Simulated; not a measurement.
# ZnH2SO (model structure): second-harmonic generation and kin

How strongly does ZnH2SO (model structure) double the frequency of light? The cell was made here by substitution or stacking, whether or not such a phase is known.

Program: an electronic-structure code. Level of theory: DFT, PBE, plane-wave PAW, default files, scalar-relativistic, independent-particle optical response without local fields. Results are calculated unless marked as measured.

**1. The starting structure**

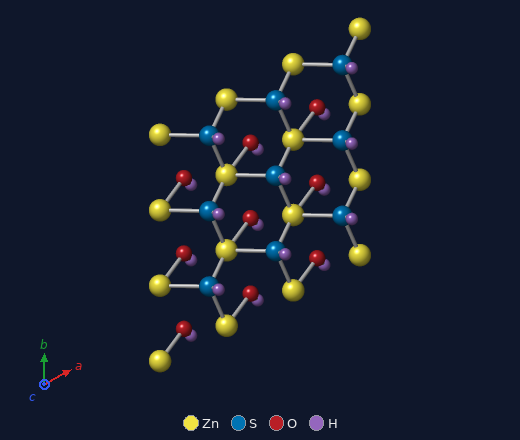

The cell as given, from above (zinc yellow, sulfur blue, oxygen red, hydrogen purple). 3×3×1 cells are drawn. Some periodic images of atoms are drawn too.

The cell holds 5 atoms: 1 Zn, 1 S, 1 O and 2 H. Its edges and angles: a = 3.584 Å, b = 3.584 Å, c = 32.568 Å, α = 90.0°, β = 90.0°, γ = 62.1°. The O of the upper face replaced by S in a single layer of ZnH2O2. Vacuum lies along c. The height across the vacuum is the one that the program set for its solve, not the one typed.

**2. Relaxation**

Spectra hang on bond lengths, so the cell is first brought to its minimum.

This step: DFT, PBE, plane-wave PAW, default files, scalar-relativistic, relaxation.

The input, input.yaml:

```yaml
crystal:
  lattice:
    - [3.58413765, 0.0, 0.0]
    - [1.6791978, 3.16643924, 0.0]
    - [0.0, 0.0, 19.94594595]
  atoms:
    - { symbol: Zn, position: [0.0, 0.0, 0.5] }
    - { symbol: S, position: [0.74066702, 0.64137302, 0.56031718] }
    - { symbol: O, position: [0.35862698, 0.25933298, 0.43968282] }
    - { symbol: H, position: [0.46454959, 0.12078159, 0.39009682] }
    - { symbol: H, position: [0.87921841, 0.53545041, 0.60990318] }
  periodic: [true, true, false]
kpoints:
  mp_grid: { grid: [8, 8, 1] }
scf:
  occupations: { method: fermi_dirac, width: 0.05 }
hamiltonian:
  xc: pbe
  pseudopotentials: { kind: paw }
output:
  forces: true
  stress: true
relax:
  f_tol: 0.02
  max_steps: 50
  cell: {}
```

Started as:

```console
$ dft run input.yaml --threads 4 --pin off --max-ram 8192MiB --backend cpu --events-out ev --progress --plain --runs-dir out
```

Numbers of over 12 decimals in the logs are rounded to 6 here.

Log:

```text
[...]
cell:  # Å, volume = 434.8411 Å³
    - [3.380253, -0.783639, 0]
    - [0.891364, 3.743235, 0]
    - [0, 0, 32.568492]
  atoms:
    - { symbol: Zn, position: [-0.165168, 0.157349, 0.302641] }
    - { symbol: S, position: [0.790417, 0.651523, 0.343710] }
    - { symbol: O, position: [0.333185, 0.153298, 0.271115] }
    - { symbol: H, position: [0.333518, -0.049983, 0.253403] }
    - { symbol: H, position: [1.151109, 0.644750, 0.360208] }
[key lines of the parts left out:]
SCF converged after 7 iterations
Free energy (F): -4821.527704 eV
Fermi energy:    -4.324369 eV
P = ½ c Tr σ = 0.0142 N/m
```

Elapsed: 97 s, on 4 threads of Intel Xeon Platinum 8488C (Sapphire Rapids), shared host; peak memory 0.84 GiB.

With the open boundary the program solves in a cell lengthened to 32.6 Å along the normal; volumes below are of that cell.

Step by step (22 of 26):

| step | energy less that of the first step (eV) | largest force component (eV/Å) | volume (Å³) |
| --- | --- | --- | --- |
| 1 | 0.0000 | 11.8828 | 369.62 |
| 2 | -1.4552 | 3.8413 | 376.31 |
| 3 | -1.7779 | 0.7003 | 377.04 |
| 5 | -2.0340 | 0.6591 | 379.44 |
| 6 | -2.1437 | 1.1775 | 382.04 |
| 7 | -2.2498 | 0.6748 | 387.88 |
| 8 | -2.3255 | 0.1497 | 391.90 |
| 9 | -2.3449 | 0.1682 | 393.14 |
| 11 | -2.3557 | 0.0369 | 395.64 |
| 12 | -2.3559 | 0.0091 | 396.00 |
| 13* | -2.4208 | 0.0134 | 396.00 |
| 14 | -2.4446 | 0.3520 | 404.03 |
| 15 | -2.4740 | 0.2067 | 414.39 |
| 16 | -2.4831 | 0.1196 | 424.24 |
| 18 | -2.4838 | 0.0069 | 424.88 |
| 19* | -2.5171 | 0.0076 | 424.88 |
| 20 | -2.5238 | 0.0075 | 428.81 |
| 21 | -2.5264 | 0.0761 | 435.61 |
| 22 | -2.5270 | 0.0100 | 434.75 |
| 24 | -2.5336 | 0.0039 | 434.58 |
| 25 | -2.5337 | 0.0105 | 434.84 |
| 26* | -2.5337 | 0.0105 | 434.84 |

Relaxation steps marked * repeat the geometry before them on a plane-wave basis chosen anew for their cell, so energy and pressure can jump there. Other such steps can lie between the rows shown.

| cell as run | before | after | change |
| --- | --- | --- | --- |
| a (Å) | 3.584 | 3.470 | -3.2 % |
| b (Å) | 3.584 | 3.848 | +7.4 % |
| γ (°) | 62.06 | 89.66 | +44.5 % |

The atoms that moved most (Å, along periodic axes as changes of fractional coordinates times the final cell, across vacuum about the mean position):

| atom | dx | dy | dz | length |
| --- | --- | --- | --- | --- |
| H5 | 1.016 | 0.196 | -0.434 | 1.122 |
| H4 | -0.595 | -0.537 | 0.472 | 0.930 |
| Zn1 | -0.418 | 0.718 | -0.116 | 0.839 |
| O3 | -0.181 | -0.377 | 0.060 | 0.422 |
| S2 | 0.177 | -0.001 | 0.018 | 0.178 |

The relaxed structure:

```xyz
5
Lattice="3.3803 -0.7836 0.0000 0.8914 3.7432 0.0000 0.0000 0.0000 32.5685" Properties=species:S:1:pos:R:3
Zn   -0.4181    0.7184    9.8565
S     3.2526    1.8194   11.1941
O     1.2629    0.3127    8.8298
H     1.0828   -0.4485    8.2530
H     4.4657    1.5114   11.7314
```

The relaxation ends with a largest force component of 0.010 eV/Å.

**3. Ground state and bands**

First the ground state: is it a metal or has it a gap?

This step: DFT, PBE, plane-wave PAW, default files, scalar-relativistic, ground state.

The input, input.yaml:

```yaml
crystal:
  lattice:
    - [3.3802530803, -0.7836385552, 0.0]
    - [0.8913635515, 3.7432354178, 0.0]
    - [0.0, 0.0, 32.5684915521]
  atoms:
    - { symbol: Zn, position: [-0.1651681101, 0.1573493059, 0.3026406045] }
    - { symbol: S, position: [0.7904173487, 0.6515226111, 0.3437098088] }
    - { symbol: O, position: [0.3331851651, 0.1532984694, 0.2711150618] }
    - { symbol: H, position: [0.3335181656, -0.049982884, 0.2534030947] }
    - { symbol: H, position: [1.1511094308, 0.6447504976, 0.3602083239] }
  periodic: [true, true, false]
kpoints:
  mp_grid: { grid: [8, 7, 1] }
  band_path:
    path:
      - [0.0, 0.0, 0.0]
      - [0.0, 0.5, 0.0]
      - [0.49732661, 0.50329167, 0.0]
      - [0.5, 0.5, 0.0]
      - [0.50267339, 0.49670833, 0.0]
      - [0.5, 0.0, 0.0]
      - [0.0, 0.0, 0.0]
    npoints: 10
scf:
  occupations: { method: fermi_dirac, width: 0.05 }
  n_extra_bands: 9
hamiltonian:
  xc: pbe
  pseudopotentials: { kind: paw }
output:
  forces: true
  stress: true
  populations: true
  write_bands: true
```

Log:

```text
[...]
Crystal: 5 atoms, lattice volume = 434.841 Å³
Basis set: ecut = 420 eV, 8543 PW (Γ), exchange–correlation on 48×54×450 points (8 copies of the dense FFT grid, shifted against one another)
Bands: 22, of which v1, the nominal top of the filled ones, is band 13 counted from 1 (12 counted from 0)
[...]
k-points: 29 of 56 (time reversal used)
[...]
SCF 1 converged in 10 iterations: F = -4821.527644 eV  dr2 = 2.54e-9
[...]
SCF converged after 10 iterations
[...]
Free energy (F): -4821.527644 eV
[...]
Fermi energy:    -4.325029 eV
[...]
```

Elapsed: 12 s, on 4 threads; peak memory 0.93 GiB; 47 s of CPU time.

Read-outs, printed or worked out from the files:

```
free energy                  : -4821.5276 eV
Fermi energy                 : -4.325 eV
gap by band count            : 3.270 eV
electrons                    : 26
symmetry operations          : 1
gap on the k-mesh            : 3.270 eV
gap on the path              : 3.270 eV
least direct gap on the path : 3.296 eV
```

There is a gap, 3.27 eV on the path. The cell is left with forces up to 0.01 eV/Å after its relaxation.

**4. Spectrum**

With the density converged, the vertical transitions are summed over the zone.

This step: DFT, PBE, plane-wave PAW, default files, scalar-relativistic, independent-particle optical response without local fields.

input.yaml, the sections that differ from step 3:

```yaml
kpoints:
  mp_grid: { grid: [8, 7, 1] }
scf:
  occupations: { method: fixed }
output:
  optics:
    e_range: [0, 10]
    de: 0.05
    sigma: 0.15
    nscf_kmesh: { grid: [12, 10, 1] }
    bands: { spectra_wanted_up_to: 10 }
# crystal, hamiltonian: as in step 3
```

Log:

```text
[...]
Crystal: 5 atoms, lattice volume = 434.841 Å³
Basis set: ecut = 420 eV, 8543 PW (Γ)
Bands: 18, of which v1, the nominal top of the filled ones, is band 13 counted from 1 (12 counted from 0)
Symmetry: 1 space group operations
[...]
k-points: 29 of 56 (time reversal used)
[...]
SCF iter   1: F=—  HF=-4821.526358 eV  |F-HF|=—  |Δ(HF+E_count)|=         —  Δρ=9.86e-4  dr2=3.92e-3  ethr=1.77e-3  ⟨swp⟩=6.1  Hψ=2850  notcnv=0  defer=75
[...]
SCF iter  11: F=-4821.527785 eV  HF=-4821.527785 eV  |F-HF|=6.46e-11  |Δ(HF+E_count)|=  1.12e-10  Δρ=2.67e-8  dr2=3.02e-12  ethr=1.00e-12  ⟨swp⟩=15.9  Hψ=3155  notcnv=0
SCF 1 converged in 11 iterations: F = -4821.527785 eV  dr2 = 3.02e-12
[...]
NSCF: frozen V_eff on 62 k-points
[...]
output.optics: what the bands over the 43 summed would add to eps1, eps2 and the energy-loss function is held between a lower and an upper bound (10 Lanczos steps). eps1, eps2 and their loss function (loss_summed_bands) are given on every row as the summed bands alone make them. Along an axis, on a row where the two bounds hold the loss function to about 1 % of the greater of itself and 0.5 % of |1/eps|, its cell (loss_completed) is given, with the completed eps1 and eps2 that it is formed of (a cell that is left empty reads nan in the table and null in the record). The two bounds hold it so along every axis on all 201 rows up to 10.000 eV. [rest of the remark cut]
SCF converged after 11 iterations
Free energy (F): -4821.527785 eV
[...]
Internal energy: -4821.527785 eV  (E = F + TS)
E sigma→0 (E₀):  -4821.527785 eV
Fermi energy:    -6.002965 eV
[...]
--- Band table (eV; the first three rows and the last of 29) ---
  k-point 0: bands = [... 9 lower, -7.6183, -7.1280, -6.3275, -6.0284, -2.7323, -1.2257 (-1.2257°), -0.8994 (-0.8995°), -0.3267, ... 1 higher]
  k-point 1: bands = [... 9 lower, -7.6939, -7.2450, -6.6166, -6.0970, -2.4149, -0.8645 (-0.8645°), -0.5931 (-0.5937°), -0.0683, ... 1 higher]
  k-point 2: bands = [... 9 lower, -8.1529, -7.3359, -6.8813, -6.0928, -1.8315, -0.7448 (-0.7448°), 0.1689 (0.1659°), 0.3488, ... 1 higher]
  k-point 28: bands = [... 9 lower, -9.9299, -7.7077, -7.5075, -6.8418, -0.4268, 0.4932, 0.9831, 1.3647, ... 1 higher]
  ° read free of the cell's end (the report's vacuum.weakly_bound_levels)
```

It took 51 s on 4 threads; peak memory 1.8 GiB; 3.3 min of CPU time.

Read-outs, printed or worked out from the files:

- static polarisability along x: 1.244 Å
- onset (0.5 % absorbance, or the direct gap if higher): 3.432 eV
- strongest absorbance peak: 7.323 eV
- peak absorbance: 10.55 %
- least direct gap on the mesh: 3.296 eV
- bands summed: 43
- spectra valid up to: 13.66 eV
- program's estimate of the k-sum error in Im epsilon: 0.08 %
- electrons in the f-sum: 10.06

The absorbance of the free sheet has structure finer than the step of the table below, so its rows give means over 0.5 eV, whole bins alone (the curve runs from 0 to 10 eV). Peaks (eV: height): E ∥ x 5.50: 10.4, 7.30: 10.5, 7.90: 8.65; E ∥ y 5.85: 7.63, 7.85: 8.33, 9.80: 9.62.

Table of absorbance of the free sheet by photon energy; means over each step:

| photon energy (eV) | E ∥ x (%) | E ∥ y (%) |
| --- | --- | --- |
| 2.5 | 0 | 0 |
| 3.0 | 0.0251 | 0.0293 |
| 3.5 | 0.528 | 0.845 |
| 4.0 | 0.670 | 1.61 |
| 4.5 | 1.29 | 2.20 |
| 5.0 | 2.88 | 5.99 |
| 5.5 | 9.12 | 7.11 |
| 6.0 | 7.63 | 6.76 |
| 6.5 | 6.38 | 6.59 |
| 7.0 | 7.67 | 6.39 |
| 7.5 | 8.96 | 6.85 |
| 8.0 | 8.11 | 7.06 |
| 8.5 | 7.76 | 5.75 |
| 9.0 | 7.09 | 5.90 |
| 9.5 | 7.13 | 7.49 |

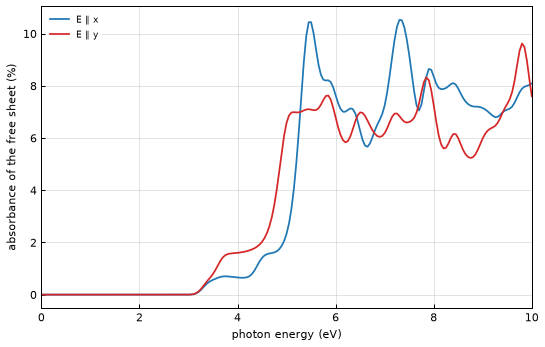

Absorbance of the free sheet against photon energy.

**5. Second-order susceptibility**

The static χ(2) follows from first-order wave functions by the 2n+1 theorem, local fields included.

This step: DFT, PBE, plane-wave PAW, default files, scalar-relativistic, static second-order response by perturbation theory.

input.yaml, as its differences from that of step 4:

```diff
@@ -19,8 +19,3 @@
   pseudopotentials: { kind: paw }
-output:
-  optics:
-    e_range: [0, 10]
-    de: 0.05
-    sigma: 0.15
-    nscf_kmesh: { grid: [12, 10, 1] }
-    bands: { spectra_wanted_up_to: 10 }
+dielectric:
+  raman: true
```

Log:

```text
[...]
Crystal: 5 atoms, lattice volume = 434.841 Å³
Basis set: ecut = 420 eV, 8543 PW (Γ), exchange–correlation on 48×54×450 points (8 copies of the dense FFT grid, shifted against one another)
Bands: 18, of which v1, the nominal top of the filled ones, is band 13 counted from 1 (12 counted from 0)
[...]
k-points: 29 of 56 (time reversal used)
[...]
SCF 1 converged in 10 iterations: F = -4821.527644 eV  dr2 = 3.29e-11
[...]
DFPT response loops at Γ: preconditioner auto → none (the input reference at scf.mixing.eps_inf says where Resta's filter doesn't serve); β = 0.50; Broyden in place of MSR1
[...]
Bands: 14, of which v1, the nominal top of the filled ones, is band 13 counted from 1 (12 counted from 0)
k-points: 50 of 100 (time reversal used)
[...]
SCF 1 converged in 7 iterations: F = -4821.528016 eV  dr2 = 3.41e-11
[...]
SCF converged after 10 iterations
Free energy (F): -4821.527644 eV
[...]
Fermi energy:    -6.002964 eV
[...]
ε∞ (high-frequency dielectric tensor):
[...]
α∞ (the layer's polarisability for a field applied outside it; Å, Gaussian; ε∞ is over the cell's 32.568 Å):
[...]
solved inside a basis spanned on kpoints, on 10×10×1 k-points: ε∞ is read to err by 3.1e-3, Z* by 1.5e-2 e (field_mesh: kpoints solves on kpoints); Z* is corrected for what the basis lacks
[...]
```

Run time: 3.1 min. Hardware: 4 threads; peak memory 2 GiB.

This step gave:

* largest chi(2) component at low energy: 5.983 nm pm/V

Static second-order susceptibility, cell value times cell height. Chi2, by row:

| component | χ(2) (nm·pm/V) |
| --- | --- |
| xxx | 5.98 |
| xxy | -1.51 |
| xxz | 0.16 |
| xyy | -1.39 |
| xyz | 0.12 |
| xzz | -0.1 |
| yyy | 1.07 |
| yyz | 0.63 |
| zzz | 0.13 |

**6. Outcome**

- gap on the path: 3.27 eV
- least direct gap on the path: 3.30 eV
- static polarisability along x: 1.24 Å
- onset (0.5 % absorbance, or the direct gap if higher): 3.43 eV
- strongest absorbance peak: 7.32 eV
- peak absorbance: 10.6 %
- largest chi(2) component at low energy (second-order susceptibility): 5.98 nm pm/V

In words: The largest component at low energy is 5.98 nm pm/V. In the base spectrum excitons and phonon-assisted transitions are missing, and so are local fields; PBE gaps are as a rule too small, which pulls the onset down and the polarisability up. In the base run ε includes the program's bounded estimate of what the bands above those summed add. In the base run the cell is 32.6 Å high, and the in-plane polarisability is (ε − 1) times that height over 4π; a run in another cell uses its own height.

[Logs are printed without paths, hosts, clocks, repeated set-up lines and the standing remarks that a program may print on its own settings, such as how far it seeks lower states.]

[Hosts, paths, dates, database ids (printed as entryN), source tags and the programs' standing remarks are cut or masked in the printed files.]
